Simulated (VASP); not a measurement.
# Interstitial F in a supercell of TiPt3, part 2 of 5

How easily does interstitial F form in TiPt3? The host is relaxed first, then a supercell is run with and without the defect. The start is a cell from a database of measured crystal structures.

VASP 6.6.1, plane waves and PAW; the level of theory is named at each step.

Still holding for the runs below: The k-mesh is coarse for a metal.

So far. Step 2 (Relaxing the host crystal): The run ended after 3 ionic steps, 0.000 eV below its first step, once forces and stress met EDIFFG = -0.02.

The database entry behind the starting cell is an old determination (1943), so it need not match the best structure at ambient conditions.

## 3. The perfect supercell

Level of this step: PBEsol; plane waves and PAW (Pt, Ti) (VASP).

System of this step: TiPt3. It takes space group Pm-3m (No. 221, cubic). Conventional cell: a = 3.895 Å, b = 3.895 Å, c = 3.895 Å, α = 90.00°, β = 90.00°, γ = 90.00°. Nearest to Pt lie 4 Ti at 2.75 Å and 8 Pt at 2.75 Å. Nearest to Ti lie 12 Pt at 2.75 Å. Farther neighbours are not listed.

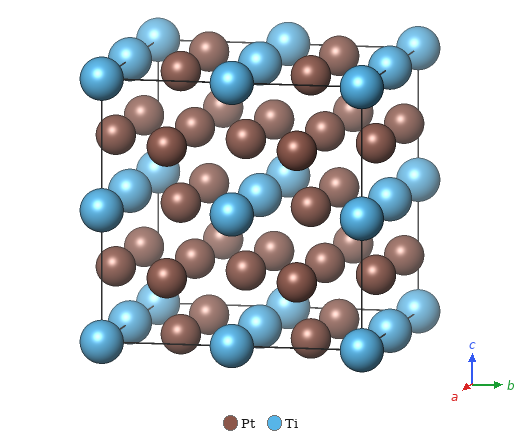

The cell of this step (platinum brown, titanium blue). Some periodic images of atoms are drawn too.

The same cell, mesh and cutoff without the defect give the energy to subtract and, in a gapped host, the band edges to count from, so that most errors cancel.

The input, INCAR:

```
SYSTEM = TiPt3
PREC = Normal
ENCUT = 400
EDIFF = 1E-05
NELM = 120
ISMEAR = 1
SIGMA = 0.2
LREAL = Auto
ALGO = Fast
GGA = PS
NBANDS = 160
LASPH = .TRUE.
LORBIT = 11
LWAVE = .FALSE.
LCHARG = .FALSE.
KPAR = 4
```

The input, POSCAR:

```
TiPt3
1.0
    7.7892023886      0.0000000000      0.0000000000
    0.0000000000      7.7892023886      0.0000000000
    0.0000000000      0.0000000000      7.7892023886
Pt Ti
24 8
Direct
    0.2500000000      0.2500000000      0.0000000000
    0.2500000000      0.2500000000      0.5000000000
    0.2500000000      0.7500000000      0.0000000000
    0.2500000000      0.7500000000      0.5000000000
    0.7500000000      0.2500000000      0.0000000000
    0.7500000000      0.2500000000      0.5000000000
    0.7500000000      0.7500000000      0.0000000000
    0.7500000000      0.7500000000      0.5000000000
    0.2500000000      0.0000000000      0.2500000000
    0.2500000000      0.0000000000      0.7500000000
    0.2500000000      0.5000000000      0.2500000000
    0.2500000000      0.5000000000      0.7500000000
    0.7500000000      0.0000000000      0.2500000000
    0.7500000000      0.0000000000      0.7500000000
    0.7500000000      0.5000000000      0.2500000000
    0.7500000000      0.5000000000      0.7500000000
    0.0000000000      0.2500000000      0.2500000000
    0.0000000000      0.2500000000      0.7500000000
    0.0000000000      0.7500000000      0.2500000000
    0.0000000000      0.7500000000      0.7500000000
    0.5000000000      0.2500000000      0.2500000000
    0.5000000000      0.2500000000      0.7500000000
    0.5000000000      0.7500000000      0.2500000000
    0.5000000000      0.7500000000      0.7500000000
    0.0000000000      0.0000000000      0.0000000000
    0.0000000000      0.0000000000      0.5000000000
    0.0000000000      0.5000000000      0.0000000000
    0.0000000000      0.5000000000      0.5000000000
    0.5000000000      0.0000000000      0.0000000000
    0.5000000000      0.0000000000      0.5000000000
    0.5000000000      0.5000000000      0.0000000000
    0.5000000000      0.5000000000      0.5000000000
```

The input, KPOINTS:

```
Automatic mesh
0
Monkhorst-Pack
3 3 3
0 0 0
```

Potentials, in the order of the species: Pt and Ti (PBE family, release 64).

Launch:

```console
$ mpirun -np 4 vasp_std
```

Log:

```text
[banner, memory and clock lines left out]
running    4 mpi-ranks, on    1 nodes
 distrk:  each k-point on    1 cores,    4 groups
 distr:  one band on    1 cores,    1 groups

 POSCAR found type information on POSCAR PtTi
 POSCAR found :  2 types and      32 ions
 [... a notice as in an earlier step ...]

 LDA part: xc-table for (Slater+PW92), standard interpolation
 POSCAR, INCAR and KPOINTS ok, starting setup
 FFT: planning ... GRIDC
 FFT: planning ... GRID_SOFT
 FFT: planning ... GRID
 WAVECAR not read
 entering main loop
       N       E                     dE             d eps       ncg     rms          rms(c)
DAV:   1     0.209142773851E+04    0.20914E+04   -0.10104E+05  1296   0.136E+03
DAV:   2     0.666491657104E+02   -0.20248E+04   -0.18966E+04  1312   0.344E+02
DAV:   3    -0.250931772530E+03   -0.31758E+03   -0.29681E+03  1680   0.117E+02
DAV:   4    -0.286475001194E+03   -0.35543E+02   -0.33607E+02  1752   0.367E+01
DAV:   5    -0.288485770102E+03   -0.20108E+01   -0.19014E+01  1776   0.735E+00    0.724E+01
RMM:   6    -0.266361827403E+03    0.22124E+02   -0.91915E+01  1334   0.265E+01    0.301E+01
RMM:   7    -0.268938408036E+03   -0.25766E+01   -0.58850E+01  1283   0.233E+01    0.273E+01
RMM:   8    -0.260989681452E+03    0.79487E+01   -0.22662E+01  1385   0.144E+01    0.877E+00
RMM:   9    -0.262571298267E+03   -0.15816E+01   -0.19964E+01  1497   0.689E+00    0.105E+01
RMM:  10    -0.261449838167E+03    0.11215E+01   -0.22912E+00  1452   0.413E+00    0.688E+00
RMM:  11    -0.261141569400E+03    0.30827E+00   -0.96797E-01  1482   0.236E+00    0.413E+00
RMM:  12    -0.260944179783E+03    0.19739E+00   -0.12876E+00  1597   0.226E+00    0.819E-01
RMM:  13    -0.260949380399E+03   -0.52006E-02   -0.13628E-01  1663   0.657E-01    0.597E-01
RMM:  14    -0.260950597273E+03   -0.12169E-02   -0.29487E-02  1738   0.266E-01    0.463E-01
RMM:  15    -0.260950436160E+03    0.16111E-03   -0.29109E-03  1677   0.118E-01    0.492E-01
RMM:  16    -0.260948565591E+03    0.18706E-02   -0.85085E-03  1530   0.248E-01    0.258E-01
RMM:  17    -0.260948231807E+03    0.33378E-03   -0.27153E-03  1503   0.149E-01    0.210E-01
RMM:  18    -0.260947649128E+03    0.58268E-03   -0.18498E-04  1524   0.536E-02    0.125E-01
RMM:  19    -0.260947538546E+03    0.11058E-03    0.11229E-03  1440   0.203E-02    0.126E-01
RMM:  20    -0.260947527642E+03    0.10904E-04    0.63040E-04  1041   0.102E-02    0.138E-01
RMM:  21    -0.260947331454E+03    0.19619E-03    0.10653E-03  1106   0.138E-02    0.108E-01
RMM:  22    -0.260947203382E+03    0.12807E-03   -0.21651E-04  1886   0.469E-02    0.660E-02
RMM:  23    -0.260947082235E+03    0.12115E-03    0.98061E-04   983   0.118E-02    0.520E-02
RMM:  24    -0.260947015476E+03    0.66758E-04    0.40304E-04   953   0.931E-03    0.405E-02
RMM:  25    -0.260946916229E+03    0.99247E-04    0.76183E-04  1003   0.102E-02    0.251E-02
RMM:  26    -0.260946869723E+03    0.46506E-04    0.40447E-04   920   0.531E-03    0.202E-02
RMM:  27    -0.260946800108E+03    0.69615E-04    0.61944E-04   949   0.848E-03    0.863E-03
RMM:  28    -0.260946760911E+03    0.39197E-04    0.37196E-04   906   0.457E-03    0.296E-03
RMM:  29    -0.260946708782E+03    0.52130E-04    0.51464E-04   591   0.210E-03    0.273E-03
RMM:  30    -0.260946674117E+03    0.34664E-04    0.34027E-04   492   0.157E-03    0.230E-03
[...]
RMM:  40    -0.260946397268E+03    0.17700E-04    0.17637E-04   323   0.124E-03    0.437E-03
RMM:  41    -0.260946378844E+03    0.18425E-04    0.18426E-04   362   0.138E-03    0.410E-03
RMM:  42    -0.260946362271E+03    0.16573E-04    0.16528E-04   397   0.145E-03    0.336E-03
RMM:  43    -0.260946346690E+03    0.15581E-04    0.15555E-04   341   0.136E-03    0.296E-03
RMM:  44    -0.260946332074E+03    0.14616E-04    0.14631E-04   392   0.147E-03    0.200E-03
RMM:  45    -0.260946318572E+03    0.13502E-04    0.13513E-04   333   0.136E-03    0.165E-03
RMM:  46    -0.260946305703E+03    0.12868E-04    0.12917E-04   307   0.133E-03    0.147E-03
RMM:  47    -0.260946294099E+03    0.11604E-04    0.11685E-04   324   0.139E-03    0.106E-03
RMM:  48    -0.260946282804E+03    0.11295E-04    0.11366E-04   352   0.147E-03    0.547E-04
RMM:  49    -0.260946272755E+03    0.10049E-04    0.10130E-04   323   0.141E-03    0.476E-04
RMM:  50    -0.260946262790E+03    0.99651E-05    0.10052E-04   299   0.139E-03    0.440E-04
RMM:  51    -0.260946254040E+03    0.87496E-05    0.88284E-05   307   0.139E-03
   1 F= -.26094625E+03 E0= -.26098136E+03  d E =0.105304E+00
```

It took 90 s on 4 MPI ranks of Intel Xeon 6975P-C (Granite Rapids), shared host; peak memory 1.4 GiB.

OUTCAR, selected parts (step 3):

```text
  LATTYP: Found a simple cubic cell.
 ALAT       =     7.7892023886

The static configuration has the point symmetry O_h .

 Found      4 irreducible k-points:

   k-points           NKPTS =      4   k-points in BZ     NKDIM =      4   number of bands    NBANDS=    160

   dimension x,y,z NGX =    40 NGY =   40 NGZ =   40
   dimension x,y,z NGXF=    80 NGYF=   80 NGZF=   80

   ENCUT  =  400.0 eV  29.40 Ry    5.42 a.u.  12.70 12.70 12.70*2*pi/ulx,y,z

   NELECT =     272.0000    total number of electrons

 E-fermi :  10.2059

 k-point     1 :       0.0000    0.0000    0.0000
  band No.  band energies     occupation
    ...
    139      10.2119      0.94867
    140      10.2119      0.94867
    141      10.2156      0.91762
    142      10.2156      0.91762
    143      10.2156      0.91762
    144      10.3238      0.16938
    145      10.3238      0.16938
    146      10.3238      0.16937
    147      10.3238      0.16937
    148      10.3238      0.16937
    ...

 k-point     2 :       0.3333    0.0000    0.0000
  band No.  band energies     occupation
    ...
    132       9.3103      2.00000
    133       9.3781      2.00000
    134      10.0618      1.93350
    135      10.2128      0.94115
    136      10.2147      0.92559
    137      10.3243      0.16729
    138      10.3243      0.16729
    139      10.3347      0.12251
    140      10.3347      0.12251
    141      10.3419      0.09463
    ...

  Total       -0.5764980     -0.5764980     -0.5764980      0.0000000     -0.0000000      0.0000000
  in kB       -1.9544720     -1.9544720     -1.9544720      0.0000000     -0.0000000      0.0000000
  external PRESSURE =      -1.9544720 kB  Pullay stress =       0.0000000 kB

  energy-cutoff  :      400.00
  volume of cell :      472.58
      direct lattice vectors                 reciprocal lattice vectors
     7.789202389  0.000000000  0.000000000     0.128382850  0.000000000  0.000000000
     0.000000000  7.789202389  0.000000000     0.000000000  0.128382850  0.000000000
     0.000000000  0.000000000  7.789202389     0.000000000  0.000000000  0.128382850

 POSITION                                       TOTAL-FORCE (eV/Angst)
 -----------------------------------------------------------------------------------
      1.94730      1.94730      0.00000        -0.000000      0.000000     -0.000000
      1.94730      1.94730      3.89460         0.000000     -0.000000      0.000000
      1.94730      5.84190      0.00000        -0.000000     -0.000000     -0.000000
      1.94730      5.84190      3.89460         0.000000      0.000000     -0.000000
      5.84190      1.94730      0.00000         0.000000      0.000000     -0.000000
      5.84190      1.94730      3.89460        -0.000000      0.000000     -0.000000
      5.84190      5.84190      0.00000        -0.000000      0.000000      0.000000
      5.84190      5.84190      3.89460         0.000000     -0.000000      0.000000
      1.94730      0.00000      1.94730        -0.000000     -0.000000      0.000000
      1.94730      0.00000      5.84190        -0.000000      0.000000     -0.000000
      1.94730      3.89460      1.94730        -0.000000      0.000000      0.000000
      1.94730      3.89460      5.84190        -0.000000     -0.000000     -0.000000
      5.84190      0.00000      1.94730         0.000000      0.000000      0.000000
      5.84190      0.00000      5.84190         0.000000      0.000000      0.000000
      5.84190      3.89460      1.94730        -0.000000     -0.000000     -0.000000
      5.84190      3.89460      5.84190        -0.000000      0.000000      0.000000
      0.00000      1.94730      1.94730         0.000000     -0.000000     -0.000000
      0.00000      1.94730      5.84190         0.000000     -0.000000      0.000000
      0.00000      5.84190      1.94730        -0.000000      0.000000     -0.000000
      0.00000      5.84190      5.84190         0.000000      0.000000      0.000000
      3.89460      1.94730      1.94730         0.000000      0.000000      0.000000
      3.89460      1.94730      5.84190        -0.000000      0.000000      0.000000
      3.89460      5.84190      1.94730        -0.000000     -0.000000     -0.000000
      3.89460      5.84190      5.84190         0.000000     -0.000000      0.000000
      0.00000      0.00000      0.00000         0.000000      0.000000     -0.000000
      0.00000      0.00000      3.89460         0.000000      0.000000      0.000000
      0.00000      3.89460      0.00000         0.000000      0.000000      0.000000
      0.00000      3.89460      3.89460         0.000000      0.000000     -0.000000
      3.89460      0.00000      0.00000         0.000000      0.000000     -0.000000
      3.89460      0.00000      3.89460         0.000000      0.000000     -0.000000
      3.89460      3.89460      0.00000         0.000000      0.000000      0.000000
      3.89460      3.89460      3.89460         0.000000      0.000000      0.000000
 -----------------------------------------------------------------------------------
    total drift:                                0.000000      0.000000      0.000000

  FREE ENERGIE OF THE ION-ELECTRON SYSTEM (eV)
  ---------------------------------------------------
  free  energy   TOTEN  =      -260.9462540401 eV

  energy  without entropy=     -261.0515583102  energy(sigma->0) =     -260.98135546

 total charge
# of ion       s       p       d       tot
------------------------------------------
    1        0.696   0.685   8.055   9.437
    2        0.696   0.685   8.055   9.437
    3        0.696   0.685   8.055   9.437
    4        0.696   0.685   8.055   9.437
    5        0.696   0.685   8.055   9.437
    6        0.696   0.685   8.055   9.437
    7        0.696   0.685   8.055   9.437
    8        0.696   0.685   8.055   9.437
    9        0.696   0.685   8.055   9.437
   10        0.696   0.685   8.055   9.437
   11        0.696   0.685   8.055   9.437
   12        0.696   0.685   8.055   9.437
   13        0.696   0.685   8.055   9.437
   14        0.696   0.685   8.055   9.437
   15        0.696   0.685   8.055   9.437
   16        0.696   0.685   8.055   9.437
   17        0.696   0.685   8.055   9.437
   18        0.696   0.685   8.055   9.437
   19        0.696   0.685   8.055   9.437
   20        0.696   0.685   8.055   9.437
   21        0.696   0.685   8.055   9.437
   22        0.696   0.685   8.055   9.437
   23        0.696   0.685   8.055   9.437
   24        0.696   0.685   8.055   9.437
   25        0.503   0.711   2.387   3.600
   26        0.503   0.711   2.387   3.600
   27        0.503   0.711   2.387   3.600
   28        0.503   0.711   2.387   3.600
   29        0.503   0.711   2.387   3.600
   30        0.503   0.711   2.387   3.600
   31        0.503   0.711   2.387   3.600
   32        0.503   0.711   2.387   3.600
--------------------------------------------------
tot         20.728  22.137 212.424 255.289

[... 1 part as in an earlier step ...]

[... 5 further parts left out ...]
```

Numbers from this step:

```yaml
electronic_cycles: 51
electrons: 272
free_energy_toten: -260.9463 eV
energy_at_zero_smearing: -260.9814 eV
fermi_energy: 10.21 eV
```

The host is treated as a metal, as its relaxation found a gap under 0.3 eV or none, and only the neutral defect is run.

[end of part 2 of 5]

[Lines on the potential files, build, host, timing and source positions are cut from VASP's logs without a mark.]

[Logs are printed without paths, hosts, clocks, repeated set-up lines and the standing remarks that a program may print on its own settings, such as how far it seeks lower states.]

[Hosts, paths, dates, database ids (printed as entryN), source tags and the programs' standing remarks are cut or masked in the printed files.]

[Runs that stopped without an error message from VASP are left out.]

[In band tables of VASP the shares of atoms and orbitals are scaled to a sum of 1 inside the atoms' spheres.]
